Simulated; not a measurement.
# AlC₂ (quartet): B3LYP, wB97M-V, B2PLYP, PBE-QIDH over vertical spin and charge gaps and displaced geometries, cc-pVDZ

Aim: run AlC₂ (quartet) with these functionals over vertical spin and charge gaps and displaced geometries, and hold them against the top wave-function level at the same points.

Method: cc-pVDZ, all electrons in the functionals, frozen cores in the correlation of double hybrids and RPA; program: unnamed code, Gaussian basis.

The runs, in order: B3LYP, wB97M-V, B2PLYP, PBE-QIDH, at charge 0, quartet; charge 0, doublet; charge 0, sextet; charge 1, triplet; charge 1, quintet; displaced geometry v1; displaced geometry v2 (not every functional at every point).

28 further runs of the same task are left out: 2 for a known fault of the program, 14 that didn't finish, 12 set aside as unsound or not needed. Runs told in other sessions of the task aren't counted.

**1. What is computed**

The geometry is a PBE0/def2-TZVP stationary point (not a proven minimum).

3 atoms, charge 0, spin multiplicity 4.

Atoms are counted from 1 here; the program's logs count them from 0.

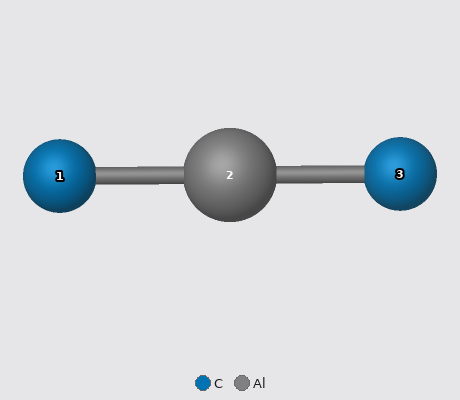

The geometry (carbon blue, aluminium grey); atoms are numbered from 1 in the order of the file.

No dispersion term is added; wB97M-V holds VV10 nonlocal correlation. B3LYP takes the VWN-RPA correlation.

The geometry shown and the zero of energy belong to the point charge 0, quartet. The yardstick, UCCSD(T), and other wave-function levels (R restricted, U unrestricted, valence and pair active spaces) come from earlier runs.

**2. B3LYP, charge 0, quartet**

File in.yaml:

```yaml
crystal:
  periodic: [false, false, false]
  atoms:
    - {symbol: C, position_ang: [0.000000, 0.000000, 1.931400]}
    - {symbol: Al, position_ang: [0.000000, 0.000000, 0.000000]}
    - {symbol: C, position_ang: [0.000000, 0.000000, -1.931400]}
basis:
  gaussian: {orbitals: cc-pVDZ}
magnetization: {spin_polarized: true, initial_magnetization: 3}
hamiltonian: {xc: {name: B3LYP}}
```

On the command line:

```sh
$ dft run in.yaml --threads 1 --pin off --events-out ev --progress --plain --max-ram 2393MiB
```

Output, cut to the lines that bear on the results:

```text
Functional definition: B3LYP
  name "B3LYP"
  cite "Stephens, Devlin, Chabalowski & Frisch, J. Phys. Chem. 98, 11623 (1994) doi:10.1021/j100096a001"
  cite "Becke, Phys. Rev. A 38, 3098 (1988) doi:10.1103/PhysRevA.38.3098"
  cite "Lee, Yang & Parr, Phys. Rev. B 37, 785 (1988) doi:10.1103/PhysRevB.37.785"
  cite "Vosko, Wilk & Nusair, Can. J. Phys. 58, 1200 (1980) doi:10.1139/p80-159"
[...]
448 factors; integrals over basis functions are off by at most 5.6e-4 eV
[...]
mean field -8660.38709869 eV, -318.2633556556 hartree, gradient 1.0e-6 eV, S^2 4.671758; 16 other end points of the search recorded, 0 dependent functions left out
reference -8660.38729210 eV, -318.2633627634 hartree; 14, 11 occupied and 32, 35 virtual orbitals, 448 factors
Total energy: -8660.38729210 eV, -318.2633627634 hartree
```

It took 8.5 s on 1 thread of Arm Neoverse V2, shared host.

From the report: ⟨S²⟩ of the determinant 4.672 (pure quartet: 3.75). The determinant of B3LYP (⟨S²⟩ 4.67) is far from a pure spin state, so its energy mixes those of several spin states; that is harmless only where they are near-degenerate.

**3. B3LYP, charge 0, doublet**

in.yaml: that of step 2 with these lines changed.

```diff
@@ -8,3 +8,3 @@
   gaussian: {orbitals: cc-pVDZ}
-magnetization: {spin_polarized: true, initial_magnetization: 3}
+magnetization: {spin_polarized: true, initial_magnetization: 1}
 hamiltonian: {xc: {name: B3LYP}}
```

Launched as before.

Output, cut to the lines that bear on the results:

```text
Functional definition: B3LYP
  name "B3LYP"
  cite "Stephens, Devlin, Chabalowski & Frisch, J. Phys. Chem. 98, 11623 (1994) doi:10.1021/j100096a001"
  cite "Becke, Phys. Rev. A 38, 3098 (1988) doi:10.1103/PhysRevA.38.3098"
  cite "Lee, Yang & Parr, Phys. Rev. B 37, 785 (1988) doi:10.1103/PhysRevB.37.785"
  cite "Vosko, Wilk & Nusair, Can. J. Phys. 58, 1200 (1980) doi:10.1139/p80-159"
[...]
448 factors; integrals over basis functions are off by at most 5.6e-4 eV
[...]
mean field -8660.66797643 eV, -318.2736777221 hartree, gradient 1.1e-5 eV, S^2 2.614990; 19 other end points of the search recorded, 0 dependent functions left out
reference -8660.66817078 eV, -318.2736848646 hartree; 13, 12 occupied and 33, 34 virtual orbitals, 448 factors
Total energy: -8660.66817078 eV, -318.2736848646 hartree
```

Wall time 16 s (1 thread of Arm Neoverse V2, shared host).

From the report: ⟨S²⟩ of the determinant 2.615 (pure doublet: 0.75). The determinant of B3LYP (⟨S²⟩ 2.61) is far from a pure spin state, so its energy mixes those of several spin states; that is harmless only where they are near-degenerate.

From charge 0, quartet: -6.5 kcal/mol.

**4. B3LYP, charge 0, sextet**

in.yaml: that of step 3 with these lines changed.

```diff
@@ -8,3 +8,3 @@
   gaussian: {orbitals: cc-pVDZ}
-magnetization: {spin_polarized: true, initial_magnetization: 1}
+magnetization: {spin_polarized: true, initial_magnetization: 5}
 hamiltonian: {xc: {name: B3LYP}}
```

The command is unchanged.

Output, cut to the lines that bear on the results:

```text
Functional definition: B3LYP
  name "B3LYP"
  cite "Stephens, Devlin, Chabalowski & Frisch, J. Phys. Chem. 98, 11623 (1994) doi:10.1021/j100096a001"
  cite "Becke, Phys. Rev. A 38, 3098 (1988) doi:10.1103/PhysRevA.38.3098"
  cite "Lee, Yang & Parr, Phys. Rev. B 37, 785 (1988) doi:10.1103/PhysRevB.37.785"
  cite "Vosko, Wilk & Nusair, Can. J. Phys. 58, 1200 (1980) doi:10.1139/p80-159"
[...]
448 factors; integrals over basis functions are off by at most 5.6e-4 eV
[...]
mean field -8660.71437080 eV, -318.2753826837 hartree, gradient 2.3e-5 eV, S^2 8.787101; 0 other end points of the search recorded, 0 dependent functions left out
reference -8660.71456786 eV, -318.2753899257 hartree; 15, 10 occupied and 31, 36 virtual orbitals, 448 factors
Total energy: -8660.71456786 eV, -318.2753899257 hartree
```

Wall time 1 s (1 thread of Arm Neoverse V2, shared host).

From the report: ⟨S²⟩ of the determinant 8.787 (pure sextet: 8.75).

From charge 0, quartet: -7.5 kcal/mol.

**5. B3LYP, charge 1, triplet**

in.yaml: that of step 4 with these lines changed.

```diff
@@ -8,3 +8,4 @@
   gaussian: {orbitals: cc-pVDZ}
-magnetization: {spin_polarized: true, initial_magnetization: 5}
+total_charge: 1
+magnetization: {spin_polarized: true, initial_magnetization: 2}
 hamiltonian: {xc: {name: B3LYP}}
```

The command is unchanged.

Output, cut to the lines that bear on the results:

```text
Functional definition: B3LYP
  name "B3LYP"
  cite "Stephens, Devlin, Chabalowski & Frisch, J. Phys. Chem. 98, 11623 (1994) doi:10.1021/j100096a001"
  cite "Becke, Phys. Rev. A 38, 3098 (1988) doi:10.1103/PhysRevA.38.3098"
  cite "Lee, Yang & Parr, Phys. Rev. B 37, 785 (1988) doi:10.1103/PhysRevB.37.785"
  cite "Vosko, Wilk & Nusair, Can. J. Phys. 58, 1200 (1980) doi:10.1139/p80-159"
[...]
448 factors; integrals over basis functions are off by at most 5.6e-4 eV
[...]
mean field -8651.60158750 eV, -317.9404940746 hartree, gradient 1.3e-6 eV, S^2 3.420217; 21 other end points of the search recorded, 0 dependent functions left out
reference -8651.60179359 eV, -317.9405016483 hartree; 13, 11 occupied and 33, 35 virtual orbitals, 448 factors
Total energy: -8651.60179359 eV, -317.9405016483 hartree
```

Run time: 16 s. Hardware: 1 thread of Arm Neoverse V2, shared host.

From the report: ⟨S²⟩ of the determinant 3.420 (pure triplet: 2.00). The determinant of B3LYP (⟨S²⟩ 3.42) is far from a pure spin state, so its energy mixes those of several spin states; that is harmless only where they are near-degenerate.

From charge 0, quartet: +202.6 kcal/mol.

**6. B3LYP, charge 1, quintet**

in.yaml: that of step 5 with these lines changed.

```diff
@@ -9,3 +9,3 @@
 total_charge: 1
-magnetization: {spin_polarized: true, initial_magnetization: 2}
+magnetization: {spin_polarized: true, initial_magnetization: 4}
 hamiltonian: {xc: {name: B3LYP}}
```

Same command.

Output, cut to the lines that bear on the results:

```text
Functional definition: B3LYP
  name "B3LYP"
  cite "Stephens, Devlin, Chabalowski & Frisch, J. Phys. Chem. 98, 11623 (1994) doi:10.1021/j100096a001"
  cite "Becke, Phys. Rev. A 38, 3098 (1988) doi:10.1103/PhysRevA.38.3098"
  cite "Lee, Yang & Parr, Phys. Rev. B 37, 785 (1988) doi:10.1103/PhysRevB.37.785"
  cite "Vosko, Wilk & Nusair, Can. J. Phys. 58, 1200 (1980) doi:10.1139/p80-159"
[...]
448 factors; integrals over basis functions are off by at most 5.6e-4 eV
[...]
mean field -8651.58136221 eV, -317.9397508089 hartree, gradient 4.5e-5 eV, S^2 6.416602; 10 other end points of the search recorded, 0 dependent functions left out
reference -8651.58157188 eV, -317.9397585140 hartree; 14, 10 occupied and 32, 36 virtual orbitals, 448 factors
Total energy: -8651.58157188 eV, -317.9397585140 hartree
```

Wall time 3.9 s (1 thread of Arm Neoverse V2, shared host).

From the report: ⟨S²⟩ of the determinant 6.417 (pure quintet: 6.00).

From charge 0, quartet: +203.1 kcal/mol.

**7. B3LYP, displaced geometry v1**

File in.yaml:

```yaml
crystal:
  periodic: [false, false, false]
  atoms:
    - {symbol: C, position_ang: [-0.015433, -0.009008, 1.953040]}
    - {symbol: Al, position_ang: [-0.016266, -0.025151, 0.010487]}
    - {symbol: C, position_ang: [0.031698, 0.034159, -1.963527]}
basis:
  gaussian: {orbitals: cc-pVDZ}
magnetization: {spin_polarized: true, initial_magnetization: 3}
hamiltonian: {xc: {name: B3LYP}}
```

Launched as before.

Output, cut to the lines that bear on the results:

```text
Functional definition: B3LYP
  name "B3LYP"
  cite "Stephens, Devlin, Chabalowski & Frisch, J. Phys. Chem. 98, 11623 (1994) doi:10.1021/j100096a001"
  cite "Becke, Phys. Rev. A 38, 3098 (1988) doi:10.1103/PhysRevA.38.3098"
  cite "Lee, Yang & Parr, Phys. Rev. B 37, 785 (1988) doi:10.1103/PhysRevB.37.785"
  cite "Vosko, Wilk & Nusair, Can. J. Phys. 58, 1200 (1980) doi:10.1139/p80-159"
[...]
448 factors; integrals over basis functions are off by at most 5.5e-4 eV
[...]
mean field -8660.39190214 eV, -318.2635321793 hartree, gradient 3.5e-6 eV, S^2 4.679430; 17 other end points of the search recorded, 0 dependent functions left out
reference -8660.39209554 eV, -318.2635392866 hartree; 14, 11 occupied and 32, 35 virtual orbitals, 448 factors
Total energy: -8660.39209554 eV, -318.2635392866 hartree
```

Wall time 34 s (1 thread of Arm Neoverse V2, shared host).

From the report: ⟨S²⟩ of the determinant 4.679 (pure quartet: 3.75). The determinant of B3LYP (⟨S²⟩ 4.68) is far from a pure spin state, so its energy mixes those of several spin states; that is harmless only where they are near-degenerate.

From charge 0, quartet: -0.1 kcal/mol.

**8. B3LYP, displaced geometry v2**

File in.yaml:

```yaml
crystal:
  periodic: [false, false, false]
  atoms:
    - {symbol: C, position_ang: [0.084376, 0.005225, 1.926398]}
    - {symbol: Al, position_ang: [-0.080498, 0.013599, 0.006591]}
    - {symbol: C, position_ang: [-0.003878, -0.018825, -1.932989]}
basis:
  gaussian: {orbitals: cc-pVDZ}
magnetization: {spin_polarized: true, initial_magnetization: 3}
hamiltonian: {xc: {name: B3LYP}}
```

Launched as before.

Output, cut to the lines that bear on the results:

```text
Functional definition: B3LYP
  name "B3LYP"
  cite "Stephens, Devlin, Chabalowski & Frisch, J. Phys. Chem. 98, 11623 (1994) doi:10.1021/j100096a001"
  cite "Becke, Phys. Rev. A 38, 3098 (1988) doi:10.1103/PhysRevA.38.3098"
  cite "Lee, Yang & Parr, Phys. Rev. B 37, 785 (1988) doi:10.1103/PhysRevB.37.785"
  cite "Vosko, Wilk & Nusair, Can. J. Phys. 58, 1200 (1980) doi:10.1139/p80-159"
[...]
448 factors; integrals over basis functions are off by at most 5.5e-4 eV
[...]
mean field -8660.38870545 eV, -318.2634147029 hartree, gradient 2.4e-6 eV, S^2 4.672493; 15 other end points of the search recorded, 0 dependent functions left out
reference -8660.38889796 eV, -318.2634217775 hartree; 14, 11 occupied and 32, 35 virtual orbitals, 448 factors
Total energy: -8660.38889796 eV, -318.2634217775 hartree
```

Run time: 24 s. Hardware: 1 thread of Arm Neoverse V2, shared host.

From the report: ⟨S²⟩ of the determinant 4.672 (pure quartet: 3.75). The determinant of B3LYP (⟨S²⟩ 4.67) is far from a pure spin state, so its energy mixes those of several spin states; that is harmless only where they are near-degenerate.

From charge 0, quartet: 0.0 kcal/mol.

**9. wB97M-V, charge 0, quartet**

File in.yaml:

```yaml
crystal:
  periodic: [false, false, false]
  atoms:
    - {symbol: C, position_ang: [0.000000, 0.000000, 1.931400]}
    - {symbol: Al, position_ang: [0.000000, 0.000000, 0.000000]}
    - {symbol: C, position_ang: [0.000000, 0.000000, -1.931400]}
basis:
  gaussian: {orbitals: cc-pVDZ}
magnetization: {spin_polarized: true, initial_magnetization: 3}
hamiltonian: {xc: {name: wB97M-V}}
output: {forces: true, orbitals: {seedname: orbitals}}
```

Same command.

Output:

```text
Functional definition: wB97M-V
  name "wB97M-V"
  cite "Mardirossian & Head-Gordon, J. Chem. Phys. 144, 214110 (2016) doi:10.1063/1.4952647"
  cite "Becke, J. Chem. Phys. 107, 8554 (1997) doi:10.1063/1.475007"
  cite "Vydrov & Van Voorhis, J. Chem. Phys. 133, 244103 (2010) doi:10.1063/1.3521275"
  # Of w^i u^j: cxij and so on, Table III.
  parameter omega = 0.3/bohr
  parameter cx = 0.15
  parameter cx01 = 1.007
  parameter cx10 = 0.259
  parameter css00 = 0.443
  parameter css04 = -1.437
  parameter css10 = -4.535
  parameter css20 = -3.390
  parameter css43 = 4.278
  parameter cos00 = 1.000
  parameter cos10 = 1.358
  parameter cos20 = 2.924
  parameter cos21 = -8.812
  parameter cos60 = -1.390
  parameter cos61 = 9.142
  parameter b = 6.0
  parameter c = 0.01
  gx(w, u) = 1 - cx + cx01*u + cx10*w
  gss(w, u) = css00 + css04*u^4 + css10*w + css20*w^2 + css43*w^4*u^3
  gos(w, u) = cos00 + cos10*w + (cos20 + cos21*u)*w^2 + (cos60 + cos61*u)*w^6
  exchange = spin_sum(e_x_unif_sr(omega)*gx(b97_w, b97_u_x)) + cx*exact_x_sr(omega) + exact_x_lr(omega)
  correlation = spin_sum(e_c_pw_mod_same_spin*gss(b97_w, b97_u_same))
      + integral(e_c_pw_mod_opposite_spin*gos(b97_w_opposite, b97_u_opposite)) + vv10(b, c)
448 factors; integrals over basis functions are off by at most 5.6e-4 eV
143 factors; integrals over basis functions are off by at most 2.5e-5 eV
mean field evaluation 1: about -8656.4330 eV, gradient 1.3e1 eV
mean field evaluation 2: about -8657.3192 eV, gradient 8.0e0 eV
mean field evaluation 4: about -8657.8100 eV, gradient 4.0e-1 eV
mean field evaluation 8: about -8657.8431 eV, gradient 3.3e-2 eV
mean field evaluation 16: about -8657.8431 eV, gradient 2.2e-5 eV
mean field evaluation 32: about -8658.3957 eV, gradient 2.4e-1 eV
mean field evaluation 64: about -8657.0617 eV, gradient 7.2e-1 eV
mean field evaluation 96: about -8657.8758 eV, gradient 1.7e0 eV
mean field -8658.39928949 eV, -318.1903050148 hartree, gradient 1.9e-5 eV, S^2 4.729573; 10 other end points of the search recorded, 0 dependent functions left out
the calculation of the forces begins
reference -8658.39932641 eV, -318.1903063719 hartree; 14, 11 occupied and 32, 35 virtual orbitals, 448 factors
WARN: the results are in doubt because the forces break the atoms' symmetry
Total energy: -8658.39932641 eV, -318.1903063719 hartree
Atom 0 at     0.000000     0.000000     1.931400 Å, force    -0.000000    -0.000000     0.267940 eV/Å
Atom 1 at     0.000000     0.000000     0.000000 Å, force    -0.000000     0.000000     0.012292 eV/Å
Atom 2 at     0.000000     0.000000    -1.931400 Å, force     0.000000    -0.000000    -0.280232 eV/Å
Dipole moment:     0.000000     0.000000    -0.241875 e Å
In doubt: the forces break the atoms' symmetry
```

It took 29 s on 1 thread of Arm Neoverse V2, shared host.

From the report: ⟨S²⟩ of the determinant 4.730 (pure quartet: 3.75). The determinant of wB97M-V (⟨S²⟩ 4.73) is far from a pure spin state, so its energy mixes those of several spin states; that is harmless only where they are near-degenerate. Mind the lines of doubt at the end of the log.

(Part 1 of 3 ends here.)
